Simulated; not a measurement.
## C4H11Ga: molecular dynamics (part 1 of 2)

System: C4H11Ga.
Method: RKS BLYP-d3bj/def2-SVP.

The geometry comes from this level: PBE0-D4/def2-TZVP. Figures and captions count atoms from 1; the log counts them from 0 in places.

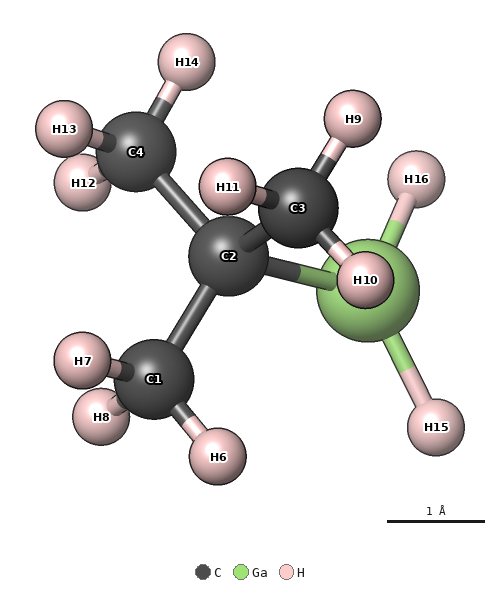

*The starting structure (ball-and-stick view, seen at a tilt; atoms are numbered from 1 in the order of the input). Sticks mark near contacts.*

Bond lengths as drawn: C–C 1.52 to 1.53 Å, C–Ga 2.00 Å, C–H 1.09 to 1.10 Å and Ga–H 1.58 Å.

**Results in brief**

```tsv
quantity	value
outcome	finished
mean temperature over the second half	209 K
trajectory	20 steps, 40 fs
ensemble	nvt_langevin
temperature in the input	300 K
time step	2 fs
potential energy (last step)	−56693.9626 eV
mean-field energy (last step)	−56693.2221 eV
dispersion energy (last step)	−0.7405 eV
SCF solution under orbital rotations (last step)	stable
largest force (length of the vector) (last step)	2.379 eV/Å
dipole moment (last step)	0.60 D
hardware	4 threads of Arm Neoverse V2, 23 GiB of memory available, shared host
wall time	38 s (CPU time 2.4 min)
peak memory	0.65 GiB
```

**Remarks**

So short a trajectory is not equilibrated. The logged temperature at the start can lie below the typed one, since it is counted over all degrees of freedom. The temperature stays far from the 300 K of the thermostat over the second half: the run isn't equilibrated.

**Input**
```yaml
crystal:
  periodic: [false, false, false]
  atoms:
    - {symbol: C, position_ang: [-0.029509, 1.060456, -1.126432]}
    - {symbol: C, position_ang: [-0.023874, -0.003033, -0.035253]}
    - {symbol: C, position_ang: [1.397625, -0.170056, 0.504282]}
    - {symbol: C, position_ang: [-0.511624, -1.332849, -0.596946]}
    - {symbol: Ga, position_ang: [-1.126414, 0.565489, 1.529802]}
    - {symbol: H, position_ang: [0.313322, 2.030444, -0.755480]}
    - {symbol: H, position_ang: [0.637624, 0.767937, -1.949433]}
    - {symbol: H, position_ang: [-1.025741, 1.204451, -1.555469]}
    - {symbol: H, position_ang: [1.459239, -0.934287, 1.286170]}
    - {symbol: H, position_ang: [1.801465, 0.763483, 0.909973]}
    - {symbol: H, position_ang: [2.073060, -0.485283, -0.303771]}
    - {symbol: H, position_ang: [-1.521863, -1.258930, -1.010682]}
    - {symbol: H, position_ang: [0.146861, -1.669373, -1.410050]}
    - {symbol: H, position_ang: [-0.522852, -2.119502, 0.162664]}
    - {symbol: H, position_ang: [-1.270553, 2.095371, 1.886599]}
    - {symbol: H, position_ang: [-1.796764, -0.514308, 2.464027]}
basis:
  gaussian: {orbitals: def2-SVP}
hamiltonian: {xc: {name: BLYP}, dispersion: d3bj}
md: {timestep: 2 fs, n_steps: 20, ensemble: nvt_langevin, temperature: 300, initial_velocities: maxwell_boltzmann, friction: 0.01, seed: 898}
```

Run as:
```bash
dft run in.yaml --threads 4 --pin off --events-out ev --progress --plain --max-ram 10444MiB
```

**Log**
```
Functional definition: BLYP
  name "BLYP"
  cite "Becke, Phys. Rev. A 38, 3098 (1988) doi:10.1103/PhysRevA.38.3098"
  cite "Lee, Yang & Parr, Phys. Rev. B 37, 785 (1988) doi:10.1103/PhysRevB.37.785"
  parameter beta = 0.0042
  parameter a = 0.04918
  parameter b = 0.132
  parameter c = 0.2533
  parameter d = 0.349
  exchange = b88_x(beta = beta)
  correlation = lyp_c(a = a, b = b, c = c, d = d)
1625 factors; their error is unknown
mean field evaluation 1: about -56675.2598 eV, gradient 8.7e1 eV
mean field evaluation 2: about -56578.4094 eV, gradient 1.9e2 eV
mean field evaluation 4: about -56693.3681 eV, gradient 1.4e1 eV
mean field evaluation 8: about -56693.7837 eV, gradient 4.0e-1 eV
mean field evaluation 16: about -56693.7146 eV, gradient 1.5e-4 eV
mean field -56693.71464305 eV, -2083.4555847519 hartree, gradient 7.5e-5 eV, S^2 0.000000; 0 other end points of the search recorded, 0 dependent functions left out
the calculation of the forces begins
reference -56693.71500365 eV, -2083.4555980039 hartree; 33, 33 occupied and 110, 110 virtual orbitals, 1625 factors
md step     0: t =     0.00 fs  T =   281.2 K  F+E_penalty+E_count = -56694.47729267 eV  E_kin = 0.581670 eV  (27 SCF iters)
these checks for a lower state are left out or cut short: starts, cluster_reference, orbital_swaps, neighbouring_geometries, increment
1625 factors; their error is unknown
mean field -56693.43902472 eV, -2083.4454559653 hartree, gradient 1.6e-5 eV, S^2 0.000000; 0 other end points of the search recorded, 0 dependent functions left out
[... from here on the field's lines of each further geometry are left out, up to the last ...]
md step     1: t =     2.00 fs  T =   201.3 K  F+E_penalty+E_count = -56694.20255196 eV  E_kin = 0.416375 eV  (28 SCF iters, 3 dispersion substeps)
md step     2: t =     4.00 fs  T =   136.6 K  F+E_penalty+E_count = -56694.15716525 eV  E_kin = 0.282598 eV  (29 SCF iters, 3 dispersion substeps)
md step     3: t =     6.00 fs  T =   106.4 K  F+E_penalty+E_count = -56694.08759590 eV  E_kin = 0.220154 eV  (29 SCF iters, 3 dispersion substeps)
md step     4: t =     8.00 fs  T =   146.4 K  F+E_penalty+E_count = -56694.13711588 eV  E_kin = 0.302747 eV  (30 SCF iters, 3 dispersion substeps)
md step     5: t =    10.00 fs  T =   228.8 K  F+E_penalty+E_count = -56694.31836120 eV  E_kin = 0.473233 eV  (29 SCF iters, 3 dispersion substeps)
md step     6: t =    12.00 fs  T =   189.4 K  F+E_penalty+E_count = -56694.24266037 eV  E_kin = 0.391627 eV  (29 SCF iters, 3 dispersion substeps)
md step     7: t =    14.00 fs  T =   147.4 K  F+E_penalty+E_count = -56694.15907729 eV  E_kin = 0.304745 eV  (29 SCF iters, 3 dispersion substeps)
md step     8: t =    16.00 fs  T =   141.7 K  F+E_penalty+E_count = -56694.14540279 eV  E_kin = 0.293020 eV  (30 SCF iters, 3 dispersion substeps)
md step     9: t =    18.00 fs  T =   122.9 K  F+E_penalty+E_count = -56694.06778608 eV  E_kin = 0.254268 eV  (30 SCF iters, 3 dispersion substeps)
md step    10: t =    20.00 fs  T =   161.0 K  F+E_penalty+E_count = -56694.12908342 eV  E_kin = 0.332998 eV  (30 SCF iters, 3 dispersion substeps)
md step    11: t =    22.00 fs  T =   201.1 K  F+E_penalty+E_count = -56694.23807396 eV  E_kin = 0.415873 eV  (30 SCF iters, 3 dispersion substeps)
md step    12: t =    24.00 fs  T =   243.8 K  F+E_penalty+E_count = -56694.20718545 eV  E_kin = 0.504281 eV  (28 SCF iters, 3 dispersion substeps)
md step    13: t =    26.00 fs  T =   237.3 K  F+E_penalty+E_count = -56694.20370201 eV  E_kin = 0.490785 eV  (28 SCF iters, 3 dispersion substeps)
md step    14: t =    28.00 fs  T =   164.3 K  F+E_penalty+E_count = -56694.00362586 eV  E_kin = 0.339736 eV  (29 SCF iters, 3 dispersion substeps)
md step    15: t =    30.00 fs  T =   134.5 K  F+E_penalty+E_count = -56693.91402699 eV  E_kin = 0.278123 eV  (29 SCF iters, 3 dispersion substeps)
md step    16: t =    32.00 fs  T =   202.2 K  F+E_penalty+E_count = -56694.01246198 eV  E_kin = 0.418216 eV  (30 SCF iters, 3 dispersion substeps)
md step    17: t =    34.00 fs  T =   246.1 K  F+E_penalty+E_count = -56694.07063312 eV  E_kin = 0.508887 eV  (30 SCF iters, 3 dispersion substeps)
md step    18: t =    36.00 fs  T =   272.4 K  F+E_penalty+E_count = -56694.20011665 eV  E_kin = 0.563392 eV  (31 SCF iters, 3 dispersion substeps)
md step    19: t =    38.00 fs  T =   242.1 K  F+E_penalty+E_count = -56694.08219958 eV  E_kin = 0.500755 eV  (29 SCF iters, 3 dispersion substeps)
the calculation of the forces begins
reference -56693.22208244 eV, -2083.4374834835 hartree; 33, 33 occupied and 110, 110 virtual orbitals, 1625 factors
1625 factors; their error is unknown
mean field evaluation 192: about -56693.2949 eV, gradient 2.4e-2 eV
mean field -56693.22171530 eV, -2083.4374699915 hartree, gradient 2.2e-5 eV, S^2 0.000000; 1 other end points of the search recorded, 0 dependent functions left out
the calculation of the forces begins
reference -56693.22208244 eV, -2083.4374834834 hartree; 33, 33 occupied and 110, 110 virtual orbitals, 1625 factors
md step    20: t =    40.00 fs  T =   191.9 K  F+E_penalty+E_count = -56693.96221637 eV  E_kin = 0.396810 eV  (32 SCF iters, 3 dispersion substeps)
```

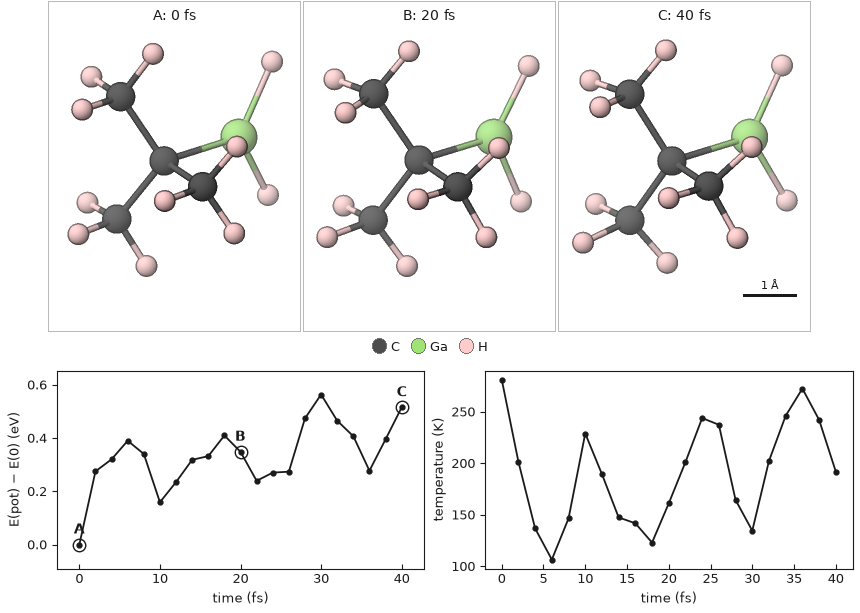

*Frames of the molecular dynamics (ball-and-stick, seen at a tilt) above the curves, on which the letters mark them.*

The trajectory kept here has 21 frames over 40 fs. The temperature starts at 281 K, ranges from 106 to 281 K and averages 209 K over the second half. The potential energy ends 0.515 eV above its first value. After an unweighted best fit of the last frame on the first, the root-mean-square displacement is 0.19 Å, and H13 has moved furthest (0.33 Å).

```
Total energy: -56693.96258351 eV, -2083.4646963958 hartree
Atom 0 at    -0.053379     1.173031    -0.969521 Å, force    -0.032121    -0.220658    -2.015548 eV/Å
Atom 1 at     0.069975    -0.045088    -0.010993 Å, force    -2.111522     0.656425    -0.053590 eV/Å
Atom 2 at     1.454299    -0.211667     0.510763 Å, force     1.982391     0.230273     1.295007 eV/Å
Atom 3 at    -0.384612    -1.421442    -0.585452 Å, force     0.377258     1.163693    -0.716613 eV/Å
Atom 4 at    -1.165647     0.544856     1.619571 Å, force     1.325342     0.630949    -0.836446 eV/Å
Atom 5 at     0.221218     2.102986    -0.404383 Å, force    -0.056316    -0.229520    -0.613808 eV/Å
Atom 6 at     0.564536     1.077127    -1.965807 Å, force    -0.080739     0.107172     1.523977 eV/Å
Atom 7 at    -1.070478     1.310686    -1.490443 Å, force     0.548802    -0.151228     1.132340 eV/Å
Atom 8 at     1.472136    -0.906958     1.435530 Å, force     0.315136     0.369466    -1.281168 eV/Å
Atom 9 at     1.967517     0.738832     0.866063 Å, force    -0.603485    -0.392750    -0.155699 eV/Å
Atom 10 at     2.143990    -0.553798    -0.333601 Å, force    -0.377491    -0.232896     0.757985 eV/Å
Atom 11 at    -1.279854    -1.322157    -1.228151 Å, force    -0.151791    -0.024138     0.039473 eV/Å
Atom 12 at     0.453480    -1.792286    -1.245522 Å, force    -0.475609    -0.238203     0.381357 eV/Å
Atom 13 at    -0.619428    -2.093604     0.242642 Å, force     0.128152    -0.639755     0.120833 eV/Å
Atom 14 at    -1.100047     2.070333     2.137153 Å, force    -0.063300    -0.134166    -0.202569 eV/Å
Atom 15 at    -1.879497    -0.458729     2.492982 Å, force    -0.724708    -0.894663     0.624468 eV/Å
Dipole moment:    -0.002982    -0.055853    -0.110773 e Å
```

**Trajectory as extended XYZ (Å, eV, eV/Å), 21 frames, from step=0 to step=20**
```
16
Properties=species:S:1:pos:R:3:forces:R:3 step=0 time_fs=0.0 energy=-56694.47729 temperature=281.2
C    -0.0295    1.0605   -1.1264   -0.0329   0.0388   0.0292
C    -0.0239   -0.0030   -0.0353   -0.0390   0.0101   0.0131
C     1.3976   -0.1701    0.5043   -0.0315   0.0248   0.0840
C    -0.5116   -1.3328   -0.5969   -0.0413  -0.0068   0.0395
Ga   -1.1264    0.5655    1.5298   -0.1574   0.0702   0.1659
H     0.3133    2.0304   -0.7555    0.1657   0.4729   0.1487
H     0.6376    0.7679   -1.9494    0.3037  -0.1135  -0.3970
H    -1.0257    1.2045   -1.5555   -0.4720   0.0855  -0.2209
H     1.4592   -0.9343    1.2862    0.0600  -0.3632   0.3693
H     1.8015    0.7635    0.9100    0.2202   0.4315   0.1935
H     2.0731   -0.4853   -0.3038    0.3368  -0.1487  -0.3655
H    -1.5219   -1.2589   -1.0107   -0.4873   0.0132  -0.2054
H     0.1469   -1.6694   -1.4101    0.2902  -0.1787  -0.3823
H    -0.5229   -2.1195    0.1627   -0.0096  -0.3967   0.3416
H    -1.2706    2.0954    1.8866   -0.0173   0.2047   0.0541
H    -1.7968   -0.5143    2.4640   -0.0882  -0.1441   0.1322
16
Properties=species:S:1:pos:R:3:forces:R:3 step=1 time_fs=2.0 energy=-56694.20255 temperature=201.3
C    -0.0328    1.0743   -1.1336   -0.4476  -0.9833   1.6602
C    -0.0350   -0.0134   -0.0311    0.5284   0.6876   0.1718
C     1.4101   -0.1736    0.5143   -0.7920   0.0087  -1.4240
C    -0.5081   -1.3175   -0.5984   -0.2649  -1.8913  -0.0719
Ga   -1.1273    0.5631    1.5297    0.2856   0.9443  -0.4342
H     0.3118    2.0161   -0.7781    0.4620   1.4081   0.6760
H     0.6371    0.7782   -1.8913    1.0860  -0.5803  -1.7868
H    -1.0275    1.2071   -1.5000   -1.1805   0.2042  -0.8184
H     1.4863   -0.9222    1.2695    0.0811  -0.9894   1.2020
H     1.7702    0.7698    0.8788    0.6585   0.9606   0.4510
H     2.0559   -0.5199   -0.3169    0.2645   0.0924  -0.1430
H    -1.5168   -1.2859   -1.0546   -0.0940   0.1390  -0.0391
H     0.1797   -1.7101   -1.3811    0.0814   0.2248  -0.2741
H    -0.5293   -2.1840    0.1291   -0.0766   0.6484  -0.0444
H    -1.2781    2.1052    1.8758    0.0055   0.0819   0.0008
H    -1.7439   -0.4664    2.4300   -0.5974  -0.9557   0.8741
16
Properties=species:S:1:pos:R:3:forces:R:3 step=2 time_fs=4.0 energy=-56694.15716 temperature=136.6
C    -0.0365    1.0820   -1.1334    0.0198  -0.5037   1.1055
C    -0.0446   -0.0220   -0.0278    1.0230   1.1509   0.2896
C     1.4188   -0.1788    0.5194   -0.4932   0.2937  -0.8531
C    -0.5066   -1.3075   -0.5998   -0.5087  -3.1207  -0.9435
Ga   -1.1278    0.5601    1.5296    0.4408   1.4178  -0.6302
H     0.3311    2.0528   -0.7733    0.0206   0.2701   0.2968
H     0.6769    0.7615   -1.8963   -0.0207  -0.1057  -0.8754
H    -1.0712    1.2158   -1.4685   -0.1474   0.1166  -0.7029
H     1.5151   -0.9484    1.2910   -0.0254  -0.1772   0.5512
H     1.7673    0.8169    0.8726    0.3459  -0.3093   0.0421
H     2.0527   -0.5505   -0.3308    0.0556   0.3593   0.2150
H    -1.5154   -1.3035   -1.1097    0.4819   0.2560   0.2814
H     0.2143   -1.7465   -1.3641   -0.2747   0.6623   0.0338
H    -0.5426   -2.2190    0.0924   -0.1359   1.0550   0.0343
H    -1.2771    2.1173    1.8656    0.0217  -0.0747  -0.0385
H    -1.7248   -0.4509    2.4200   -0.8033  -1.2904   1.1940
16
Properties=species:S:1:pos:R:3:forces:R:3 step=3 time_fs=6.0 energy=-56694.08760 temperature=106.4
C    -0.0411    1.0858   -1.1279    0.6126   0.0768   0.1453
C    -0.0506   -0.0243   -0.0264    1.2501   1.1556   0.3172
C     1.4250   -0.1855    0.5218   -0.1557   0.2902   0.1234
C    -0.5069   -1.3074   -0.6028   -0.5189  -2.7552  -1.7954
Ga   -1.1280    0.5583    1.5295    0.0989   0.9808  -0.0863
H     0.3469    2.0926   -0.7542   -0.3866  -0.8483  -0.1532
H     0.7161    0.7433   -1.9318   -1.2060   0.4788   0.3510
H    -1.1112    1.2337   -1.4618    0.8724  -0.0252  -0.4367
H     1.5487   -0.9806    1.3273   -0.2453   0.7591  -0.3689
H     1.7816    0.8490    0.8788    0.0464  -1.2667  -0.2861
H     2.0531   -0.5713   -0.3348   -0.0322   0.4792   0.3529
H    -1.5034   -1.3167   -1.1562    0.6694   0.3574   0.4489
H     0.2378   -1.7550   -1.3496   -0.3516   0.7753   0.0687
H    -0.5564   -2.2045    0.0550   -0.1998   0.4420   0.6643
H    -1.2714    2.1248    1.8628    0.0171  -0.1796  -0.0404
H    -1.7429   -0.4820    2.4477   -0.4709  -0.7201   0.6953
16
Properties=species:S:1:pos:R:3:forces:R:3 step=4 time_fs=8.0 energy=-56694.13712 temperature=146.4
C    -0.0437    1.0902   -1.1215    0.4857   0.1789  -0.2836
C    -0.0527   -0.0203   -0.0244    1.1698   0.7508   0.2169
C     1.4309   -0.1915    0.5251   -0.3072   0.0574   0.4071
C    -0.5081   -1.3160   -0.6069   -0.2115  -1.2827  -1.9430
Ga   -1.1279    0.5573    1.5300   -0.3801   0.2617   0.6135
H     0.3387    2.0975   -0.7359   -0.3469  -0.9077  -0.2447
H     0.7090    0.7545   -1.9591   -1.3681   0.5723   0.7655
H    -1.1215    1.2553   -1.4720    1.1783  -0.1422  -0.2102
H     1.5741   -0.9835    1.3511   -0.3867   0.9471  -0.6849
H     1.7985    0.8310    0.8724    0.0598  -1.0062  -0.2147
H     2.0471   -0.5734   -0.3296    0.0933   0.3492   0.1838
H    -1.4715   -1.3275   -1.1900    0.2960   0.4079   0.3473
H     0.2504   -1.7278   -1.3280   -0.0346   0.4464  -0.2287
H    -0.5684   -2.1725    0.0433   -0.2628  -0.5252   1.3120
H    -1.2566    2.1290    1.8576   -0.0085  -0.2139  -0.0005
H    -1.7888   -0.5356    2.4957    0.0234   0.1061  -0.0358
16
Properties=species:S:1:pos:R:3:forces:R:3 step=5 time_fs=10.0 energy=-56694.31836 temperature=228.8
C    -0.0442    1.0969   -1.1144   -0.0989  -0.2975  -0.1236
C    -0.0533   -0.0152   -0.0196    0.9804   0.2881   0.0321
C     1.4353   -0.1980    0.5305   -0.8660  -0.2468  -0.1677
C    -0.5090   -1.3303   -0.6120    0.2826  -0.6276  -0.6998
Ga   -1.1288    0.5571    1.5319   -0.6801  -0.2194   1.0349
H     0.3187    2.0715   -0.7249    0.0197  -0.0731   0.0173
H     0.6468    0.7910   -1.9630   -0.5710   0.2315   0.3435
H    -1.0944    1.2697   -1.4924    0.6537  -0.1219  -0.0742
H     1.5828   -0.9491    1.3547   -0.3664   0.3066  -0.2760
H     1.8206    0.7746    0.8600    0.3302   0.2515   0.1428
H     2.0421   -0.5627   -0.3205    0.2665   0.0687  -0.1002
H    -1.4288   -1.3297   -1.2159   -0.4095   0.3653   0.0451
H     0.2680   -1.6841   -1.3084    0.3337  -0.0834  -0.4715
H    -0.5888   -2.1623    0.0861   -0.1851  -0.2953   0.7574
H    -1.2337    2.1296    1.8517   -0.0462  -0.1790   0.0521
H    -1.8353   -0.5786    2.5445    0.3565   0.6323  -0.5120
```
